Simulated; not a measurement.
# Meshes and cutoff for the phonons of CsBr (Pm-3m), part 2 of 3

Wanted: convergence of the phonons of CsBr (Pm-3m) against cost.

DFT PBE, scalar-relativistic, plane waves, PAW.

So far, highest frequency on the path or at a solved wavevector (cm⁻¹): step 3 (the dispersion) 99.7; step 4 (q mesh 2×2×2) 99.7. The relaxed cell has a = 4.389 Å (conventional setting).

The database entry behind the starting cell differs from later determinations by our own check (0.1 to 0.3 % short, probably kX units), so it need not match the best structure at ambient conditions.

## 7. Comparing the runs

Times are for 4 threads of Arm Neoverse V1, shared host. The runs compared:

```csv
no.,q mesh,k-mesh,mean frequency (cm⁻¹),zero-point energy per atom (meV),lowest frequency on the path (cm⁻¹),time,memory (GiB)
1,2×2×2,8×8×8,51.9,9.65,0,24 s,0.65
2,3×3×3,9×9×9,52.1,9.7,0,56 s,1.2
3,6×6×6,12×12×12,52.2,9.7,0,17 min,3.8
```

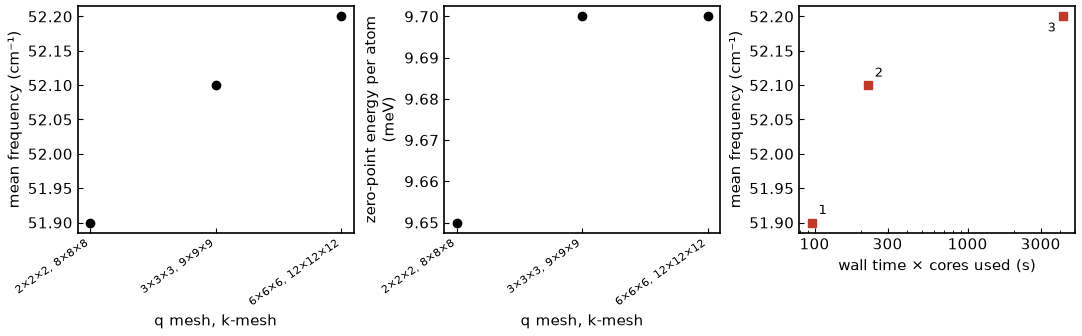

The series as plots; the last panel sets the first result against cost, with the runs numbered as in the table.

The phonon density of states has structure finer than the step of the table below, so its rows give means over 10 cm⁻¹, whole bins alone (the curve runs from 0.5 to 99.5 cm⁻¹). Peaks (cm⁻¹: height): 2×2×2, 8×8×8 28.5: 0.105, 50.5: 0.202, 55.5: 0.228, 63.5: 0.125, 68.5: 0.156; 3×3×3, 9×9×9 27.5: 0.102, 48.5: 0.185, 51.5: 0.234, 55.5: 0.209, 63.5: 0.108, 69.5: 0.152; 6×6×6, 12×12×12 27.5: 0.101, 50.5: 0.202, 68.5: 0.135.

The runs together. Table of phonon density of states by wavenumber; means over each step; values in 1/cm⁻¹/cell:

```csv
wavenumber (cm⁻¹),"2×2×2, 8×8×8","3×3×3, 9×9×9","6×6×6, 12×12×12"
10,0.00395,0.00375,0.00382
20,0.0224,0.0207,0.0207
30,0.0808,0.0791,0.0785
40,0.0818,0.0821,0.0819
50,0.173,0.174,0.172
60,0.106,0.107,0.111
70,0.0814,0.0819,0.0794
80,0.0314,0.0321,0.0328
90,0.0169,0.0166,0.0168
```

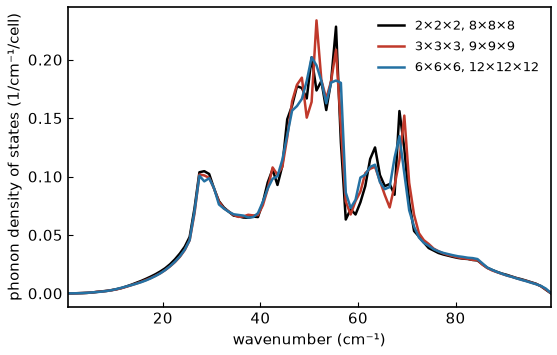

Phonon density of states, plotted against wavenumber.

The runs together, line C_V. C_V against temperature; values in J/mol-atom/K:

```csv
temperature (K),"2×2×2, 8×8×8","3×3×3, 9×9×9","6×6×6, 12×12×12"
0,0,0,0
50,20.6,20.5,20.5
100,23.7,23.7,23.7
150,24.4,24.4,24.4
200,24.6,24.6,24.6
250,24.7,24.7,24.7
300,24.8,24.8,24.8
350,24.8,24.8,24.8
400,24.9,24.9,24.9
450,24.9,24.9,24.9
500,24.9,24.9,24.9
550,24.9,24.9,24.9
600,24.9,24.9,24.9
650,24.9,24.9,24.9
700,24.9,24.9,24.9
750,24.9,24.9,24.9
800,24.9,24.9,24.9
850,24.9,24.9,24.9
900,24.9,24.9,24.9
950,24.9,24.9,24.9
1000,24.9,24.9,24.9
```

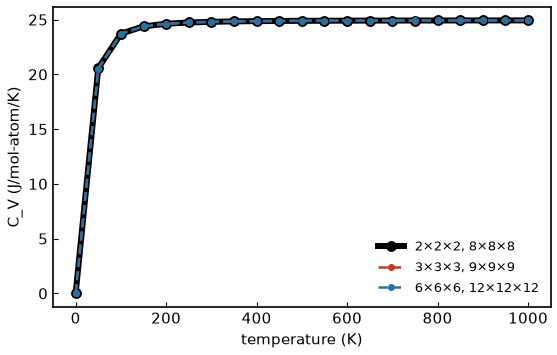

C_V, plotted against temperature.

## 8. Another k mesh, k-mesh 2×2×2, q mesh 2×2×2

The k mesh is changed to 2×2×2 on a small fixed q mesh, to find the coarsest that serves.

File input.yaml:

```yaml
crystal:
  lattice:
    - [4.3893102035, 0.0, 0.0]
    - [0.0, 4.3893102035, 0.0]
    - [0.0, 0.0, 4.3893102035]
  atoms:
    - { symbol: Cs, position: [0.0, 0.0, 0.0] }
    - { symbol: Br, position: [0.5, 0.5, 0.5] }
kpoints:
  mp_grid: { grid: [2, 2, 2] }
hamiltonian:
  xc: pbe
scf:
  occupations: { method: fixed }
output:
  eigenvalues: true
phonons:
  method: dfpt
  dielectric: true
  rigid_motions: translations
  qmesh: [2, 2, 2]
  temperatures: { t_max: 1000, t_step: 50 }
  qpath:
    path:
      - [[0.0, 0.0, 0.0], [0.0, 0.5, 0.0], [0.5, 0.5, 0.0], [0.0, 0.0, 0.0], [0.5, 0.5, 0.5], [0.0, 0.5, 0.0]]
      - [[0.5, 0.5, 0.5], [0.5, 0.5, 0.0]]
    npoints: 10
```

The run is started by

```console
$ dft run input.yaml --threads 4 --pin off --max-ram 7168MiB --backend cpu --events-out ev --progress --plain --runs-dir out
```

Numbers of over 12 decimals in the logs are rounded to 6 here.

The log of the run:

```text
[...]
Crystal: 2 atoms, lattice volume = 84.565 Å³
Basis set: ecut = 420 eV, 1647 PW (Γ), exchange–correlation on 60×60×60 points (8 copies of the dense FFT grid, shifted against one another)
Bands: 12, of which v1, the nominal top of the filled ones, is band 8 counted from 1 (7 counted from 0)
Symmetry: 48 space group operations
k-points: 6 of 8 (irreducible under 8 space group operations)
[...]
SCF iter   1: F=—  HF=-8457.351968 eV  |F-HF|=—  |Δ(HF+E_count)|=         —  Δρ=1.58e-3  dr2=4.93e-3  ethr=1.77e-3  ⟨swp⟩=5.7  Hψ=402  notcnv=0  defer=10
[...]
SCF iter   7: F=-8457.350957 eV  HF=-8457.350957 eV  |F-HF|=5.46e-12  |Δ(HF+E_count)|=  3.87e-10  Δρ=9.77e-8  dr2=1.06e-11  ethr=1.00e-12  ⟨swp⟩=10.2  Hψ=541  notcnv=0
SCF 1 converged in 7 iterations: F = -8457.350957 eV  dr2 = 1.06e-11
[...]
DFPT response loops at Γ: preconditioner auto → none (the input reference at scf.mixing.eps_inf says where Resta's filter doesn't serve); β = 0.50; Broyden in place of MSR1
── the response to a field inside a basis, on 6×6×6 k-points: an SCF that follows is theirs, and a resumed run solves both again ──
Bands: 9, of which v1, the nominal top of the filled ones, is band 8 counted from 1 (7 counted from 0)
k-points: 10 of 216
[...]
Eigensolver: Dense (10 Hₖ)
SCF iter   1: F=—  HF=-8457.484098 eV  |F-HF|=—  |Δ(HF+E_count)|=         —  Δρ=1.68e-3  dr2=5.65e-3  ethr=1.00e-1
[...]
SCF iter   5: F=-8457.482809 eV  HF=-8457.482809 eV  |F-HF|=2.13e-8  |Δ(HF+E_count)|=   9.83e-7  Δρ=2.83e-6  dr2=5.67e-9  ethr=1.81e-9
SCF 1 converged in 5 iterations: F = -8457.482809 eV  dr2 = 5.67e-9
[...]
WARN: field response: ε∞ stands inside a basis, on 6×6×6 points; the force constants stand on the 2×2×2 k-mesh, whose period is 8.56 times the interband length at k = (0.0000, 0.0000, 0.0000), direct gap 4.225 eV, under 14: take them and everything formed from them as unconverged, and compare with a denser kpoints.mp_grid
[...]
SCF converged after 7 iterations
Free energy (F): -8457.350957 eV
[...]
Internal energy: -8457.350957 eV  (E = F + TS)
E sigma→0 (E₀):  -8457.350957 eV
Fermi energy:    2.618513 eV
[...]
--- Band table (eV; the first three rows and the last of 6) ---
  k-point 0: bands = [... 4 lower, -3.9836, 2.5958, 2.5958, 2.5958, 6.8211, 7.5247, 7.5247, 11.4288]
  k-point 1: bands = [... 4 lower, -3.9038, 1.4175, 2.4402, 2.4402, 8.4340, 9.5270, 9.9500, 10.7336]
  k-point 2: bands = [... 4 lower, -3.8519, 2.0506, 2.0506, 2.6185, 7.7601, 8.0044, 9.6930, 9.6930]
  k-point 5: bands = [... 4 lower, -4.3215, 1.5841, 1.5841, 1.5841, 10.5591, 10.5591, 10.5591, 11.3661]
--- Phonons (Γ-DFPT): 2 representative perturbations + reference, on 6 of 8 k-points (Σ response iterations 6) ---
  k mesh reduced under 8 symmetry operations, with k and −k counted as one. Each operation leaves every solved perturbation unchanged. A smaller set is not considered because the run solves the response to a homogeneous field
  ASR residual: 8.106e-4 → 0.000e0 eV/Å²; symmetrization residual: 1.201e-6 eV/Å²
  ASR residual per site (eV/Å²): 8.11e-4 1.50e-4
  Γ frequencies (cm⁻¹): 0.00 0.00 0.00 39.57 39.57 39.57
  ε∞ (high-frequency dielectric tensor):
        2.931712     0.000000     0.000000
        0.000000     2.931712     0.000000
        0.000000     0.000000     2.931712
  ε⁰ (static dielectric tensor: ions relaxed, cell fixed):
       15.871567     0.000000    -0.000000
        0.000000    15.871567     0.000000
       -0.000000     0.000000    15.871567
  ε⁰ − ε∞ (ionic part):
       12.939855     0.000000    -0.000000
        0.000000    12.939855     0.000000
       -0.000000     0.000000    12.939855
  softest optical mode at Γ: 39.57 cm⁻¹; the repairs (sum rule, projections) moved no ω² at Γ by more than (1.30 cm⁻¹)²
  Born effective charges Z* (e; rows j = field, columns β = displacement):
    site 0:
         1.31818    0.00000    0.00000
         0.00000    1.31818    0.00000
        -0.00000    0.00000    1.31818
    site 1:
        -1.31818   -0.00000    0.00000
        -0.00000   -1.31818   -0.00000
         0.00000    0.00000   -1.31818
  Z* charge neutrality: 1.906e-3 e pre-enforcement
  solved inside a basis spanned on kpoints, on 6×6×6 k-points: ε∞ is read to err by 7.8e-3, Z* by 4.7e-2 e (field_mesh: kpoints solves on kpoints); Z* is corrected for what the basis lacks
  optical modes at Γ without the LO–TO term, one row a degenerate level:
      ω (cm⁻¹)  modes    IR ((D/Å)²/amu)
         39.57      3             2.4100
  optical modes at Γ + LO–TO along q̂ = [1.0000, 0.0000, 0.0000]:
      ω (cm⁻¹)  modes    IR ((D/Å)²/amu)
         39.57      2             1.6067
         92.07      1             0.8033
  optical modes at Γ + LO–TO along q̂ = [0.0000, 1.0000, 0.0000]:
      ω (cm⁻¹)  modes    IR ((D/Å)²/amu)
         39.57      2             1.6067
         92.07      1             0.8033
  optical modes at Γ + LO–TO along q̂ = [0.0000, 0.0000, 1.0000]:
      ω (cm⁻¹)  modes    IR ((D/Å)²/amu)
         39.57      2             1.6067
         92.07      1             0.8033
--- Phonons (arbitrary-q DFPT): 4 irreducible q on the 2×2×2 mesh ---
[...]
interpolated dispersion: 63 rows × 6 modes
[...]
zero-point energy: 0.016497 eV/cell   skipped modes (ω ≤ 0): 11, of them read as no rigid motion or as one in doubt: 8 (4.264e-2 modes/cell left out, lowest -18.60 cm⁻¹)   left out of the sums: 7.29e-3 of the cell's modes: C_V's classical limit lies that fraction below 3 k_B per atom; for a crystal, a wire or a layer, F and S can be off by more, and a phonons.interpolated_qmesh denser along its periods is the remedy for the sampling
```

Wall time 8.4 s (4 threads of Arm Neoverse V1, shared host); peak memory 0.44 GiB; 28 s of CPU time.

The run finished; it serves as a test, and its numbers are not taken as the result.

## 9. Another k mesh, k-mesh 4×4×4, q mesh 2×2×2

The k mesh is changed to 4×4×4 on a small fixed q mesh, to find the coarsest that serves.

input.yaml: that of step 8 with these lines changed.

```diff
@@ -9,3 +9,3 @@
 kpoints:
-  mp_grid: { grid: [2, 2, 2] }
+  mp_grid: { grid: [4, 4, 4] }
 hamiltonian:
```

The log of the run:

```text
[...]
Crystal: 2 atoms, lattice volume = 84.565 Å³
Basis set: ecut = 420 eV, 1647 PW (Γ), exchange–correlation on 60×60×60 points (8 copies of the dense FFT grid, shifted against one another)
Bands: 12, of which v1, the nominal top of the filled ones, is band 8 counted from 1 (7 counted from 0)
Symmetry: 48 space group operations
k-points: 18 of 64 (irreducible under 8 space group operations, time reversal used)
[...]
SCF iter   1: F=—  HF=-8457.481603 eV  |F-HF|=—  |Δ(HF+E_count)|=         —  Δρ=2.91e-4  dr2=5.90e-5  ethr=1.77e-3  ⟨swp⟩=6.1  Hψ=1239  notcnv=0  defer=33
[...]
SCF iter   8: F=-8457.481913 eV  HF=-8457.481913 eV  |F-HF|=6.18e-11  |Δ(HF+E_count)|=  3.49e-10  Δρ=2.27e-7  dr2=8.46e-11  ethr=1.00e-12  ⟨swp⟩=6.9  Hψ=1560  notcnv=0
SCF 1 converged in 8 iterations: F = -8457.481913 eV  dr2 = 8.46e-11
[...]
Bands: 9, of which v1, the nominal top of the filled ones, is band 8 counted from 1 (7 counted from 0)
k-points: 10 of 216
[...]
Eigensolver: Dense (10 Hₖ)
SCF iter   1: F=—  HF=-8457.481708 eV  |F-HF|=—  |Δ(HF+E_count)|=         —  Δρ=4.48e-5  dr2=1.69e-6  ethr=1.00e-1
[...]
SCF iter   3: F=-8457.481711 eV  HF=-8457.481711 eV  |F-HF|=2.43e-8  |Δ(HF+E_count)|=   8.08e-7  Δρ=4.70e-6  dr2=1.44e-8  ethr=1.86e-9
SCF 1 converged in 3 iterations: F = -8457.481711 eV  dr2 = 1.44e-8
[...]
SCF converged after 8 iterations
Free energy (F): -8457.481913 eV
[...]
Internal energy: -8457.481913 eV  (E = F + TS)
E sigma→0 (E₀):  -8457.481913 eV
Fermi energy:    2.534901 eV
[...]
--- Band table (eV; the first three rows and the last of 18) ---
  k-point 0: bands = [... 4 lower, -3.9682, 2.5143, 2.5143, 2.5143, 6.7889, 7.5107, 7.5107, 11.4335]
  k-point 1: bands = [... 4 lower, -3.9283, 1.8522, 2.4389, 2.4389, 7.8664, 7.9998, 8.6232, 11.1763]
  k-point 2: bands = [... 4 lower, -3.8874, 1.3471, 2.3601, 2.3601, 8.4336, 9.4965, 9.9088, 10.6864]
  k-point 17: bands = [... 4 lower, -4.3065, 1.5114, 1.5114, 1.5114, 10.5317, 10.5317, 10.5317, 11.3420]
[...]
ASR residual: 5.838e-4 → 0.000e0 eV/Å²; symmetrization residual: 1.119e-5 eV/Å²
  ASR residual per site (eV/Å²): 5.84e-4 3.99e-4
  Γ frequencies (cm⁻¹): 0.00 0.00 0.00 54.93 54.93 54.93
  ε∞ (high-frequency dielectric tensor):
        2.932384    -0.000000     0.000000
       -0.000000     2.932384     0.000000
        0.000000     0.000000     2.932384
  ε⁰ (static dielectric tensor: ions relaxed, cell fixed):
        9.647259    -0.000000    -0.000000
       -0.000000     9.647259     0.000000
       -0.000000     0.000000     9.647259
  ε⁰ − ε∞ (ionic part):
        6.714875    -0.000000    -0.000000
       -0.000000     6.714875     0.000000
       -0.000000     0.000000     6.714875
[...]
Born effective charges Z* (e; rows j = field, columns β = displacement):
    site 0:
         1.31810    0.00000    0.00000
        -0.00000    1.31810    0.00000
        -0.00000    0.00000    1.31810
    site 1:
        -1.31810   -0.00000    0.00000
         0.00000   -1.31810    0.00000
         0.00000    0.00000   -1.31810
  Z* charge neutrality: 1.289e-3 e pre-enforcement
  solved inside a basis spanned on kpoints, on 6×6×6 k-points, its susceptibility summed on 8×8×8: ε∞ is read to err by 6.6e-3, Z* by 1.0e-2 e (field_mesh: kpoints solves on kpoints); Z* is corrected for what the basis lacks
  optical modes at Γ without the LO–TO term, one row a degenerate level:
      ω (cm⁻¹)  modes    IR ((D/Å)²/amu)
         54.93      3             2.4097
  optical modes at Γ + LO–TO along q̂ = [1.0000, 0.0000, 0.0000]:
      ω (cm⁻¹)  modes    IR ((D/Å)²/amu)
         54.93      2             1.6064
         99.63      1             0.8032
  optical modes at Γ + LO–TO along q̂ = [0.0000, 1.0000, 0.0000]:
      ω (cm⁻¹)  modes    IR ((D/Å)²/amu)
         54.93      2             1.6064
         99.63      1             0.8032
  optical modes at Γ + LO–TO along q̂ = [0.0000, 0.0000, 1.0000]:
      ω (cm⁻¹)  modes    IR ((D/Å)²/amu)
         54.93      2             1.6064
         99.63      1             0.8032
--- Phonons (arbitrary-q DFPT): 4 irreducible q on the 2×2×2 mesh ---
[...]
interpolated dispersion: 63 rows × 6 modes
[...]
```

The job ended after 12 s (4 threads; peak memory 0.53 GiB; 42 s of CPU time).

The run finished; it serves as a test, and its numbers are not taken as the result.

## 10. Another k mesh, k-mesh 6×6×6, q mesh 2×2×2

The k mesh is changed to 6×6×6 on a small fixed q mesh, to find the coarsest that serves.

input.yaml: that of step 9 with these lines changed.

```diff
@@ -9,3 +9,3 @@
 kpoints:
-  mp_grid: { grid: [4, 4, 4] }
+  mp_grid: { grid: [6, 6, 6] }
 hamiltonian:
```

The log of the run:

```text
[...]
Crystal: 2 atoms, lattice volume = 84.565 Å³
Basis set: ecut = 420 eV, 1647 PW (Γ), exchange–correlation on 60×60×60 points (8 copies of the dense FFT grid, shifted against one another)
Bands: 12, of which v1, the nominal top of the filled ones, is band 8 counted from 1 (7 counted from 0)
Symmetry: 48 space group operations
k-points: 40 of 216 (irreducible under 8 space group operations, time reversal used)
[...]
optical modes at Γ + LO–TO along q̂ = [0.0000, 1.0000, 0.0000]:
      ω (cm⁻¹)  modes    IR ((D/Å)²/amu)
         55.03      2             1.6065
         99.68      1             0.8032
  optical modes at Γ + LO–TO along q̂ = [0.0000, 0.0000, 1.0000]:
      ω (cm⁻¹)  modes    IR ((D/Å)²/amu)
         55.03      2             1.6065
         99.68      1             0.8032
--- Phonons (arbitrary-q DFPT): 4 irreducible q on the 2×2×2 mesh ---
[...]
interpolated dispersion: 63 rows × 6 modes
[...]
[key lines of the parts left out:]
SCF converged after 8 iterations
Free energy (F): -8457.482794 eV
Fermi energy:    2.533564 eV
```

Wall time 20 s (4 threads); peak memory 0.54 GiB; 72 s of CPU time.

Frequencies (cm⁻¹) solved at each irreducible wavevector; negative means imaginary. Frequencies by wavevector, by row:

```csv
q in reciprocal lattice units,star,mode 1,mode 2,mode 3,mode 4,mode 5,mode 6
0 0 0,1,0,0,0,55,55,55
0 0 -0.5,3,30.2,30.2,45.5,45.5,70.9,84.9
0 -0.5 -0.5,3,26.1,39.6,49.9,49.9,69.3,69.3
-0.5 -0.5 -0.5,1,51.1,51.1,51.1,68,68,68
```

The highest optical mode at the zone centre (no LO-TO term) is 55.0 cm⁻¹, -0.0 cm⁻¹ against the base run.

## 11. Another k mesh, q mesh 2×2×2

The k mesh is changed to 8×8×8 on a small fixed q mesh, to find the coarsest that serves.

input.yaml: that of step 10 with these lines changed.

```diff
@@ -9,3 +9,3 @@
 kpoints:
-  mp_grid: { grid: [6, 6, 6] }
+  mp_grid: { grid: [8, 8, 8] }
 hamiltonian:
```

The log of the run:

```text
[...]
Crystal: 2 atoms, lattice volume = 84.565 Å³
Basis set: ecut = 420 eV, 1647 PW (Γ), exchange–correlation on 60×60×60 points (8 copies of the dense FFT grid, shifted against one another)
Bands: 12, of which v1, the nominal top of the filled ones, is band 8 counted from 1 (7 counted from 0)
Symmetry: 48 space group operations
k-points: 75 of 512 (irreducible under 8 space group operations, time reversal used)
[...]
optical modes at Γ + LO–TO along q̂ = [0.0000, 1.0000, 0.0000]:
      ω (cm⁻¹)  modes    IR ((D/Å)²/amu)
         55.04      2             1.6069
         99.69      1             0.8034
  optical modes at Γ + LO–TO along q̂ = [0.0000, 0.0000, 1.0000]:
      ω (cm⁻¹)  modes    IR ((D/Å)²/amu)
         55.04      2             1.6069
         99.69      1             0.8034
--- Phonons (arbitrary-q DFPT): 4 irreducible q on the 2×2×2 mesh ---
[...]
interpolated dispersion: 63 rows × 6 modes
[...]
[key lines of the parts left out:]
SCF converged after 8 iterations
Free energy (F): -8457.482811 eV
Fermi energy:    2.533531 eV
```

The job ended after 28 s (4 threads; peak memory 0.66 GiB).

Frequencies (cm⁻¹) solved at each irreducible wavevector; negative means imaginary. Frequencies by wavevector, by row:

```csv
q in reciprocal lattice units,star,mode 1,mode 2,mode 3,mode 4,mode 5,mode 6
0 0 0,1,0,0,0,55,55,55
0 0 -0.5,3,30.2,30.2,45.5,45.5,70.9,84.9
0 -0.5 -0.5,3,26.1,39.6,49.9,49.9,69.3,69.3
-0.5 -0.5 -0.5,1,51.1,51.1,51.1,68,68,68
```

The highest optical mode at the zone centre (no LO-TO term) is 55.0 cm⁻¹, +0.0 cm⁻¹ against the base run.

## 12. Another k mesh, k-mesh 12×12×12, q mesh 2×2×2

The k mesh is changed to 12×12×12 on a small fixed q mesh, to find the coarsest that serves.

input.yaml: that of step 11 with these lines changed.

```diff
@@ -9,3 +9,3 @@
 kpoints:
-  mp_grid: { grid: [8, 8, 8] }
+  mp_grid: { grid: [12, 12, 12] }
 hamiltonian:
```

The log of the run:

```text
[...]
Crystal: 2 atoms, lattice volume = 84.565 Å³
Basis set: ecut = 420 eV, 1647 PW (Γ), exchange–correlation on 60×60×60 points (8 copies of the dense FFT grid, shifted against one another)
Bands: 12, of which v1, the nominal top of the filled ones, is band 8 counted from 1 (7 counted from 0)
Symmetry: 48 space group operations
k-points: 196 of 1728 (irreducible under 8 space group operations, time reversal used)
[...]
optical modes at Γ + LO–TO along q̂ = [0.0000, 1.0000, 0.0000]:
      ω (cm⁻¹)  modes    IR ((D/Å)²/amu)
         55.04      2             1.6069
         99.69      1             0.8034
  optical modes at Γ + LO–TO along q̂ = [0.0000, 0.0000, 1.0000]:
      ω (cm⁻¹)  modes    IR ((D/Å)²/amu)
         55.04      2             1.6069
         99.69      1             0.8034
--- Phonons (arbitrary-q DFPT): 4 irreducible q on the 2×2×2 mesh ---
[...]
interpolated dispersion: 63 rows × 6 modes
[...]
[key lines of the parts left out:]
SCF converged after 8 iterations
Free energy (F): -8457.482811 eV
Fermi energy:    2.533533 eV
```

Run time: 69 s. Hardware: 4 threads; peak memory 1.1 GiB; 4.5 min of CPU time.

Frequencies (cm⁻¹) solved at each irreducible wavevector; negative means imaginary. Frequencies by wavevector, by row:

```csv
q in reciprocal lattice units,star,mode 1,mode 2,mode 3,mode 4,mode 5,mode 6
0 0 0,1,0,0,0,55,55,55
0 0 -0.5,3,30.2,30.2,45.5,45.5,70.9,84.9
0 -0.5 -0.5,3,26.1,39.6,49.9,49.9,69.3,69.3
-0.5 -0.5 -0.5,1,51.1,51.1,51.1,68,68,68
```

The highest optical mode at the zone centre (no LO-TO term) is 55.0 cm⁻¹, +0.0 cm⁻¹ against the base run.

(Continued in part 3 of 3.)

[Logs are printed without paths, hosts, clocks, repeated set-up lines and the standing remarks that a program may print on its own settings, such as how far it seeks lower states.]

[Hosts, paths, dates, database ids (printed as entryN), source tags and the programs' standing remarks are cut or masked in the printed files.]
